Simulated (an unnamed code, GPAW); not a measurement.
# Second-order optical response of Ga2SeS (model structure)

Wanted: χ(2) of Ga2SeS (model structure) below and across the gap. The structure is a model built here, which may or may not match a known phase. The cell is first relaxed with the unnamed code.

Main program and level: GPAW 26.7.0; DFT, PBE, plane-wave PAW (GPAW data sets), scalar-relativistic, independent-particle second-harmonic generation.

### Step 1. The starting structure

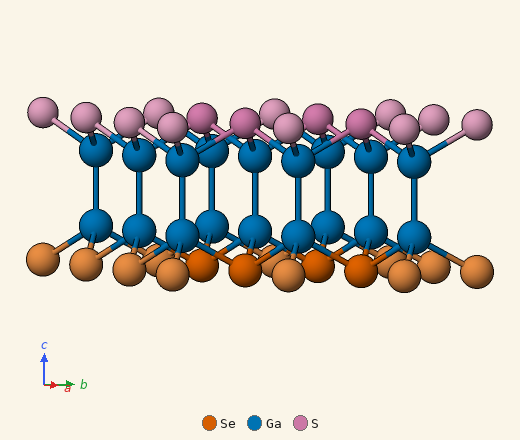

The cell as given, from the side, with the c axis up (selenium orange, gallium blue, sulfur pink). 2×2×1 cells are drawn. Some periodic images of atoms are drawn too.

The cell holds 4 atoms: 1 Se, 2 Ga and 1 S. Cell: a = 3.669 Å, b = 3.669 Å, c = 33.025 Å, α = 90.0°, β = 90.0°, γ = 60.0°. The Se of the upper face replaced by S in a single layer of GaSe. Vacuum lies along c. The height across the vacuum is the one that the program set for its solve, not the one typed.

### Step 2. Relaxation

Spectra hang on bond lengths, so the cell is first brought to its minimum.

This step: DFT, PBE, plane-wave PAW, default files, scalar-relativistic, relaxation (unnamed code).

Contents of input.yaml:

```yaml
crystal:
  lattice:
    - [3.6689089687, -2.9e-09, 0.0]
    - [1.8344544869, 3.1773683697, 0.0]
    - [0.0, 0.0, 20.74487116]
  atoms:
    - { symbol: Se, position: [0.6666666667, 0.6666666667, 0.38882735] }
    - { symbol: Ga, position: [0.0, 0.0, 0.44290587] }
    - { symbol: Ga, position: [0.0, 0.0, 0.5570461] }
    - { symbol: S, position: [0.6666666667, 0.6666666667, 0.61117265] }
  periodic: [true, true, false]
kpoints:
  mp_grid: { grid: [7, 7, 1] }
scf:
  occupations: { method: fermi_dirac, width: 0.05 }
hamiltonian:
  xc: pbe
output:
  forces: true
  stress: true
relax:
  f_tol: 0.02
  max_steps: 50
  cell: {}
```

On the command line:

```console
$ dft run input.yaml --threads 1 --pin off --max-ram 4096MiB --backend cpu --events-out ev --progress --plain --runs-dir out
```

Numbers of over 12 decimals in the logs are rounded to 6 here.

The log of the run:

```text
[...]
cell:  # Å, volume = 396.2487 Å³
    - [3.722176, -2.9646697417205273e-9, 0]
    - [1.861088, 3.223499, 0]
    - [0, 0, 33.025049]
  atoms:
    - { symbol: Se, position: [0.666667, 0.666667, 0.241251] }
    - { symbol: Ga, position: [-3.238150488705452e-17, -8.326672684688674e-17, 0.277967] }
    - { symbol: Ga, position: [-3.238150488705452e-17, -8.326672684688674e-17, 0.352774] }
    - { symbol: S, position: [0.666667, 0.666667, 0.384289] }
[key lines of the parts left out:]
SCF converged after 9 iterations
Free energy (F): -13939.635781 eV
Fermi energy:    -4.954884 eV
P = ½ c Tr σ = 0.0243 N/m
```

It took 33 s on 1 thread of Arm Neoverse V2, shared host; peak memory 0.5 GiB.

With the open boundary the program solves in a cell lengthened to 33.0 Å along the normal; volumes below are of that cell.

The steps of the relaxation:

| step | energy less that of the first step (eV) | largest force component (eV/Å) | volume (Å³) |
| --- | --- | --- | --- |
| 1 | 0.0000 | 1.2130 | 384.99 |
| 2 | -0.1188 | 0.2130 | 391.89 |
| 3 | -0.1231 | 0.0492 | 395.18 |
| 4 | -0.1235 | 0.0050 | 396.25 |
| 5* | -0.1240 | 0.0049 | 396.25 |

Relaxation steps marked * repeat the geometry before them on a plane-wave basis chosen anew for their cell, so energy and pressure can jump there.

Forces are held to the 6 operations that the run works with; a distortion that breaks them can't arise in this run.

| cell as run | before | after | change |
| --- | --- | --- | --- |
| a (Å) | 3.669 | 3.722 | +1.5 % |
| b (Å) | 3.669 | 3.722 | +1.5 % |

The atoms that moved most (Å, along periodic axes as changes of fractional coordinates times the final cell, across vacuum about the mean position):

| atom | dx | dy | dz | length |
| --- | --- | --- | --- | --- |
| Se1 | 0.000 | 0.000 | -0.099 | 0.099 |
| Ga3 | 0.000 | 0.000 | 0.095 | 0.095 |
| S4 | 0.000 | 0.000 | 0.012 | 0.012 |
| Ga2 | 0.000 | 0.000 | -0.008 | 0.008 |

Final coordinates:

```cif
data_structure
_symmetry_space_group_name_H-M 'P 1'
_symmetry_Int_Tables_number 1
_cell_length_a 3.7222
_cell_length_b 3.7222
_cell_length_c 33.0250
_cell_angle_alpha 90.000
_cell_angle_beta 90.000
_cell_angle_gamma 60.000
_cell_volume 396.25
loop_
_atom_site_label
_atom_site_type_symbol
_atom_site_fract_x
_atom_site_fract_y
_atom_site_fract_z
_atom_site_occupancy
Se1 Se 0.66667 0.66667 0.24125 1
Ga2 Ga 0.00000 0.00000 0.27797 1
Ga3 Ga 0.00000 0.00000 0.35277 1
S4 S 0.66667 0.66667 0.38429 1
```

The relaxation ends with a largest force component of 0.0049 eV/Å.

### Step 3. Ground state

The self-consistent density comes first; it also tells whether there is a gap, which decides the occupations and the need for a Drude term.

This step: DFT, PBE, plane-wave PAW (GPAW data sets), scalar-relativistic, ground state (GPAW 26.7.0).

The cell differs from the one that the last finished run ended in (c 33.025 → 20.745 Å).

Contents of gs.py:

```python
from ase import Atoms
from ase.dft.bandgap import bandgap
from gpaw import GPAW, PW, FermiDirac

atoms = Atoms(['Se', 'Ga', 'Ga', 'S'],
              cell=[[3.722175888718, -0.000000002972, 0.000000000000],
                    [1.861087946933, 3.223498875498, 0.000000000000],
                    [0.000000000000, 0.000000000000, 20.744871160000]],
              scaled_positions=[[0.666666666667, 0.666666666667, 0.386144436000],
                                [1.000000000000, 1.000000000000, 0.444594312800],
                                [1.000000000000, 1.000000000000, 0.563685269900],
                                [0.666666666667, 0.666666666667, 0.613855564000]],
              pbc=[True, True, False])
atoms.calc = GPAW(mode=PW(450), xc='PBE', kpts={'size': (7, 7, 1), 'gamma': True},
                  occupations=FermiDirac(0.05), maxiter=150, txt='gs.txt')
print('energy (eV)', atoms.get_potential_energy())
print('Fermi level (eV)', atoms.calc.get_fermi_level())
print('valence electrons', atoms.calc.get_number_of_electrons())
print('gap (eV)', bandgap(atoms.calc, output=None)[0])
print('direct gap (eV)', bandgap(atoms.calc, direct=True, output=None)[0])
atoms.calc.write('gs.gpw')
```

On the command line:

```console
$ OMP_NUM_THREADS=1 python gs.py
```

The log of the run:

```text
__  _  _
 | _ |_)|_||  |
 |__||  | ||/\| - 26.7.0

Versions:
  Python: 3.12.14
  ASE:    3.29.0
  Numpy:  2.5.5
  Scipy:  1.18.1
  Libxc:  7.0.0

Input parameters:
  mode=PW(ecut=450.000000),
  kpts=MonkhorstPack(size=(7, 7, 1), gamma=True),
  maxiter=150,
  occupations=Occupations(name='fermi-dirac', width=0.05, fixmagmom=False),
  xc=XC(name='PBE')

Diagonalizing LCAO Hamiltonian
Converting LCAO to pw mode

       S
[...]
|         13 |         3.148 |     0.000 |
|         14 |         3.304 |     0.000 |

Gap: 2.032 eV
Transition (v -> c):
  (s=0, k=1, n=8, [0.14, 0.14, 0.00]) -> (s=0, k=0, n=9, [0.00, 0.00, 0.00])
Direct/indirect transitions are different
Direct gap: 2.144 eV
Transition at: (s=0, k=0, n=8, [0.00, 0.00, 0.00])
vacuum-level: 3.658  # V

--- standard output ---
energy (eV) -15.845040
Fermi level (eV) -1.305808
valence electrons 18.0
gap (eV) 2.031782
direct gap (eV) 2.143681
[key lines of the parts left out:]
Converged in 11 steps
Free energy:     -15.845040
dipole moment: (12.106216, -14.967596, -0.025262)  # |e|*Ang
```

Numbers from this step:

```
energy                 : -15.85 eV
Fermi energy           : -1.306 eV
gap on the k-mesh      : 2.032 eV
direct gap on the mesh : 2.144 eV
electrons              : 18
```

There is a gap, 2.03 eV on this mesh (points off the mesh can give less).

### Step 4. Momentum matrix elements

Second-order sums need momentum matrix elements between all pairs of bands on a mesh that isn't folded by the point group.

This step: DFT, PBE, plane-wave PAW (GPAW data sets), scalar-relativistic, bands at fixed density, momentum matrix elements (GPAW 26.7.0).

Contents of nlo.py:

```python
from ase.dft.bandgap import bandgap
from gpaw import GPAW, FermiDirac
from gpaw.nlopt.matrixel import make_nlodata

calc = GPAW('gs.gpw').fixed_density(kpts={'size': (18, 18, 1), 'gamma': True}, nbands=31, convergence={'bands': 25},
                                    occupations=FermiDirac(0.001), symmetry={'point_group': False, 'time_reversal': True}, txt='nlo.txt')
print('gap (eV)', bandgap(calc, output=None)[0])
print('direct gap (eV)', bandgap(calc, direct=True, output=None)[0])
print('top band over the Fermi level (eV)', min(calc.get_eigenvalues(kpt=k)[24] for k in range(len(calc.get_ibz_k_points()))) - calc.get_fermi_level())
calc.write('nlo.gpw', mode='all')
make_nlodata('nlo.gpw', ni=0, nf=25).write('mml.npz')
```

On the command line:

```console
$ OMP_NUM_THREADS=1 python nlo.py
```

The log of the run:

```text
Diagonalizing LCAO Hamiltonian
Converting LCAO to pw mode
convergence criteria:
- Maximum integral of absolute [eigenst]ate change: 4e-08 eV^2 / valence electron
maximum number of iterations: 150

SCF iterations
|iter     |      energy | eigst |  dens |
|iter:   1||             | +2.22 |       |
|iter:   2||             | +1.19 |       |
|iter:   3||             | +0.43 |       |
[...]
|iter:  10||             | -6.70 |       |
|iter:  11||             | -7.35 |       |
|iter:  12||             | -7.77c|       |
SCF steps: 12
  __  _  _
 | _ |_)|_||  |
[...]
Python: 3.12.14
  ASE:    3.29.0
  Numpy:  2.5.5
  Scipy:  1.18.1
  Libxc:  7.0.0

Input parameters:
  mode=PW(ecut=450.000000),
  convergence={'bands': 25},
  gpts=array([ 20,  20, 105]),
  kpts=MonkhorstPack(size=(18, 18, 1), gamma=True),
  maxiter=150,
  nbands=31,
  occupations=Occupations(name='fermi-dirac', width=0.001, fixmagmom=False),
  parallel={},
  symmetry=Symmetry(point_group=False),
  xc=XC(name='PBE')

--- standard output ---
gap (eV) 2.027852
direct gap (eV) 2.143681
top band over the Fermi level (eV) 9.223193
Calculating momentum matrix elements for spin channel 0.
```

### Step 5. Second-harmonic generation

χ(2) couples two photons to one and vanishes in a crystal with a centre of inversion.

This step: DFT, PBE, plane-wave PAW (GPAW data sets), scalar-relativistic, independent-particle second-harmonic generation (GPAW 26.7.0).

Contents of shg.py:

```python
import numpy as np
from gpaw.mpi import world
from gpaw.nlopt.basic import NLOData
from gpaw.nlopt.shg import get_shg

nlodata = NLOData.load('mml.npz', comm=world)
w = np.linspace(0.05, 6, 121)
for pol in ['xxy', 'xxz', 'zxx', 'zzz']:
    x = get_shg(nlodata, freqs=w, eta=0.1, pol=pol, eshift=0, gauge='lg', out_name=f'shg_{pol}.npy')
    np.savetxt(f'shg_{pol}.txt', np.c_[w, x[1].real * 1e12, x[1].imag * 1e12], fmt='%.5g', header='eV, Re and Im chi(2) in pm/V')
```

On the command line:

```console
$ OMP_NUM_THREADS=1 python shg.py
```

The log of the run:

```text

--- standard output ---
Calculating SHG spectrum (in 1 cores).
Calculation in the lg gauge for element xxy.

Calculating SHG spectrum (in 1 cores).
Calculation in the lg gauge for element xxz.

Calculating SHG spectrum (in 1 cores).
Calculation in the lg gauge for element zxx.

Calculating SHG spectrum (in 1 cores).
Calculation in the lg gauge for element zzz.
```

Read-outs, printed or worked out from the files:

- largest chi(2) component at low energy: 60.88 nm pm/V
- largest chi(2) at a resonance: 442.0 nm pm/V

|χ(2)(−2ω;ω,ω)| against pump photon energy; values in nm pm/V:

| pump photon energy (eV) | xxy | xxz | zxx | zzz |
| --- | --- | --- | --- | --- |
| 1 | 103 | 23.7 | 43.7 | 36.0 |
| 2 | 259 | 117 | 106 | 61.8 |
| 3 | 265 | 77.9 | 92.1 | 199 |
| 4 | 52.7 | 54.6 | 34.6 | 57.0 |
| 5 | 94.8 | 11.1 | 19.4 | 79.7 |
| 6 | 8.24 | 14.8 | 10.1 | 32.8 |

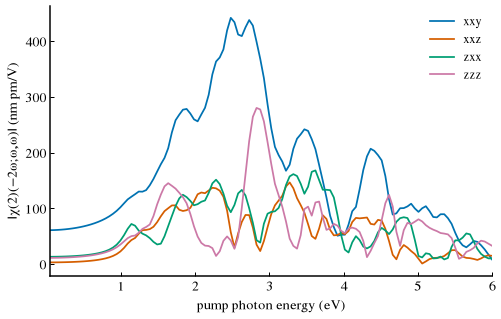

|χ(2)(−2ω;ω,ω)| against pump photon energy.

### Step 6. Shift current

Without inversion, absorption moves charge within the cell, which gives a direct current under uniform light.

This step: DFT, PBE, plane-wave PAW (GPAW data sets), scalar-relativistic, independent-particle shift current (GPAW 26.7.0).

Contents of shift.py:

```python
import numpy as np
from gpaw.mpi import world
from gpaw.nlopt.basic import NLOData
from gpaw.nlopt.shift import get_shift

nlodata = NLOData.load('mml.npz', comm=world)
w = np.linspace(0.0, 8, 121)
for pol in ['xxy', 'xxz', 'zxx', 'zzz']:
    x = get_shift(nlodata, freqs=w, eta=0.1, pol=pol, eshift=0, Etol=0.01, out_name=f'shift_{pol}.npy')
    np.savetxt(f'shift_{pol}.txt', np.c_[w, x[1].real * 1e6], fmt='%.5g', header='eV, sigma in uA/V^2')
```

On the command line:

```console
$ OMP_NUM_THREADS=1 python shift.py
```

The log of the run:

```text

--- standard output ---
Calculating shift current (in 1 cores).
Calculation for element xxy.

Calculating shift current (in 1 cores).
Calculation for element xxz.

Calculating shift current (in 1 cores).
Calculation for element zxx.

Calculating shift current (in 1 cores).
Calculation for element zzz.
```

Read-outs, printed or worked out from the files:

- largest shift conductivity in size: 36.11 nm uA/V²

The shift-current conductivity by photon energy; values in nm uA/V²:

| photon energy (eV) | xxy | xxz | zxx | zzz |
| --- | --- | --- | --- | --- |
| 0 | 0 | 0 | 0 | 0 |
| 1 | 0.119 | -0.0631 | 0.0663 | 0.0383 |
| 2 | 0.513 | -0.798 | 0.577 | 0.418 |
| 3 | 3.98 | -2.26 | 6.26 | 7.37 |
| 4 | 10.0 | -9.84 | 13.6 | -1.31 |
| 5 | 28.3 | -3.08 | -8.36 | 2.98 |
| 6 | 32.8 | 0.137 | -1.52 | 4.42 |
| 7 | 5.60 | 0.481 | -11.3 | 0.254 |
| 8 | 2.64 | 3.50 | -2.76 | -3.31 |

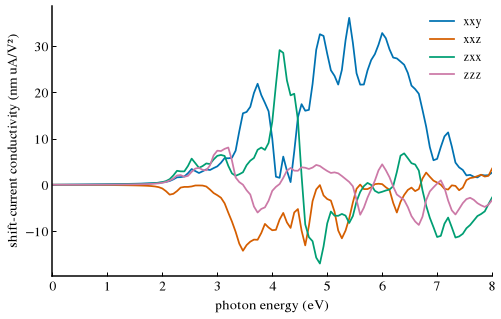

Shift-current conductivity, plotted against photon energy.

### Step 7. Scissors in SHG of 1 eV

The gap is opened by hand; the transitions move up and the static response falls.

This step: DFT, PBE, plane-wave PAW (GPAW data sets), scalar-relativistic, independent-particle second-harmonic generation (GPAW 26.7.0).

Contents of shg.py:

```python
import numpy as np
from gpaw.mpi import world
from gpaw.nlopt.basic import NLOData
from gpaw.nlopt.shg import get_shg

nlodata = NLOData.load('mml.npz', comm=world)
w = np.linspace(0.05, 6, 121)
for pol in ['xxy', 'xxz']:
    x = get_shg(nlodata, freqs=w, eta=0.2, pol=pol, eshift=1, gauge='lg', out_name=f'shg_{pol}.npy')
    np.savetxt(f'shg_{pol}.txt', np.c_[w, x[1].real * 1e12, x[1].imag * 1e12], fmt='%.5g', header='eV, Re and Im chi(2) in pm/V')
```

On the command line:

```console
$ OMP_NUM_THREADS=1 python shg.py
```

The log of the run:

```text

--- standard output ---
Calculating SHG spectrum (in 1 cores).
Calculation in the lg gauge for element xxy.

Calculating SHG spectrum (in 1 cores).
Calculation in the lg gauge for element xxz.
```

Numbers from this step:

```
largest chi(2) component at low energy : 36.12 nm pm/V
largest chi(2) at a resonance          : 257.7 nm pm/V
```

|χ(2)(−2ω;ω,ω)| against pump photon energy; values in nm pm/V:

| pump photon energy (eV) | xxy | xxz |
| --- | --- | --- |
| 0.25 | 36.7 | 0.903 |
| 0.50 | 38.5 | 1.19 |
| 0.75 | 41.8 | 1.79 |
| 1.00 | 47.4 | 2.98 |
| 1.25 | 56.6 | 5.57 |
| 1.50 | 72.2 | 12.2 |
| 1.75 | 91.4 | 22.8 |
| 2.00 | 119 | 28.8 |
| 2.25 | 162 | 22.2 |
| 2.50 | 181 | 25.3 |
| 2.75 | 218 | 54.6 |
| 3.00 | 252 | 41.1 |
| 3.25 | 254 | 36.4 |
| 3.50 | 220 | 42.3 |
| 3.75 | 173 | 63.6 |
| 4.00 | 135 | 41.4 |
| 4.25 | 120 | 19.5 |
| 4.50 | 69.7 | 10.2 |
| 4.75 | 67.7 | 17.2 |
| 5.00 | 94.2 | 21.1 |
| 5.25 | 104 | 13.2 |
| 5.50 | 76.1 | 11.6 |
| 5.75 | 70.9 | 5.56 |
| 6.00 | 50.4 | 2.24 |

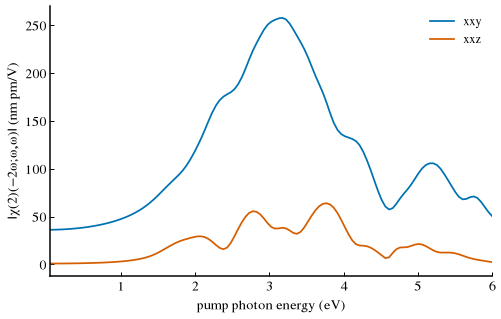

|χ(2)(−2ω;ω,ω)|, plotted against pump photon energy.

The low-energy χ(2) xxy goes from 60.9 to 36.1 nm pm/V.

### Step 8. Results

* largest chi(2) component at low energy (second-harmonic generation, xxy): 60.9 nm pm/V
* largest shift conductivity in size (shift current): 36.1 nm uA/V²
* largest chi(2) component at low energy (scissors in SHG of 1 eV, xxy): 36.1 nm pm/V

What this shows: χ(2) at low energy, read on the largest component that both runs hold, moves in “scissors in SHG of 1 eV” (-41 %). The largest component at low energy is 60.9 nm pm/V; the highest resonance of the components run reaches 442 nm pm/V on the program's fine grid, a height that hangs on mesh and broadening. Heights and fine structure depend on the k-mesh and the broadening typed. These are independent-particle sums without local fields or excitons; the scissors shift is typed, and χ(2) falls as the gap grows. The scripts print values over the cell's volume; the tables give them times the cell height, 2.07 nm.

[Machine, clock and banner lines and Python warnings are left out of the logs.]

[Logs are printed without paths, hosts, clocks, repeated set-up lines and the standing remarks that a program may print on its own settings, such as how far it seeks lower states.]

[Hosts, paths, dates, database ids (printed as entryN), source tags and the programs' standing remarks are cut or masked in the printed files.]
